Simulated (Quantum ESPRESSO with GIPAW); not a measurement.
# KCaF₃: ¹⁹F shift tensor and powder pattern

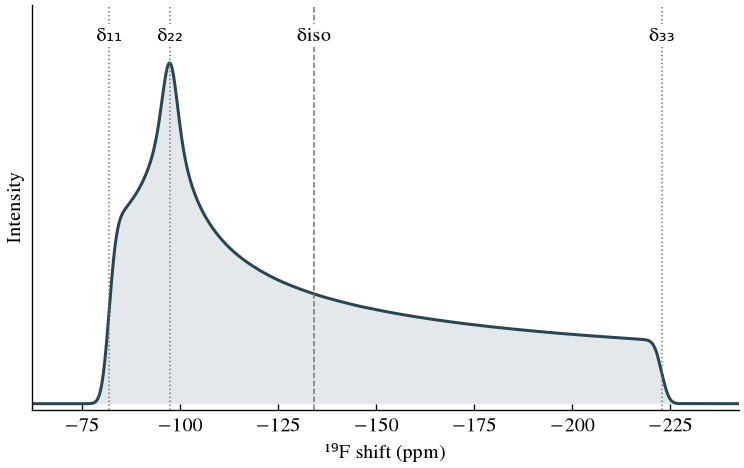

KCaF₃, monoclinic, space group P2₁/m (No. 11). GIPAW with PBEsol, as programmed for Quantum ESPRESSO, gave the shielding tensors, after the atoms had been relaxed in the given cell. Shifts (zero: CFCl₃) follow from the shieldings by a line fitted to 5 measured values of other solids, which scatter about it by 5.3 ppm. The plot shows what one of the F sites, F(1), would give in a powder that doesn't spin, from the shielding tensor alone; couplings to other nuclei are left out, and 3.5 ppm of broadening is added. The tensor is scaled by the slope of the line, as the shift is.

F(1) has two Ca and three K at 2.26 to 3.10 Å. The pattern begins at δ₁₁ = −81.9 ppm, peaks at δ₂₂ = −97.4 ppm and ends at δ₃₃ = −222.8 ppm: the shifts with the field along each of the tensor's own axes. The span is 140.9 ppm and the skew 0.78. Fast spinning at the magic angle would gather all this into one line at the mean, −134.0 ppm. The run says nothing on whether this crystal structure is the stable one.

Unless a measurement is named, the values are calculated.

Measured cost of this study's runs, whether or not they are used above (PBEsol, KCaF3, 20 atoms, k-mesh 3×2×3, cutoff 55 Ry), all on 4 MPI ranks of Arm Neoverse V1, shared host:

| program | run | wall time |
| --- | --- | --- |
| Quantum ESPRESSO's pw.x | SCF | 3.2 min |
| Quantum ESPRESSO's gipaw.x | NMR shieldings | 26 min |

Each time is that of one step. Some steps read the files of earlier runs, which need not all be listed here.

[This study's Quantum ESPRESSO runs used a patched development version (8.0dev).]
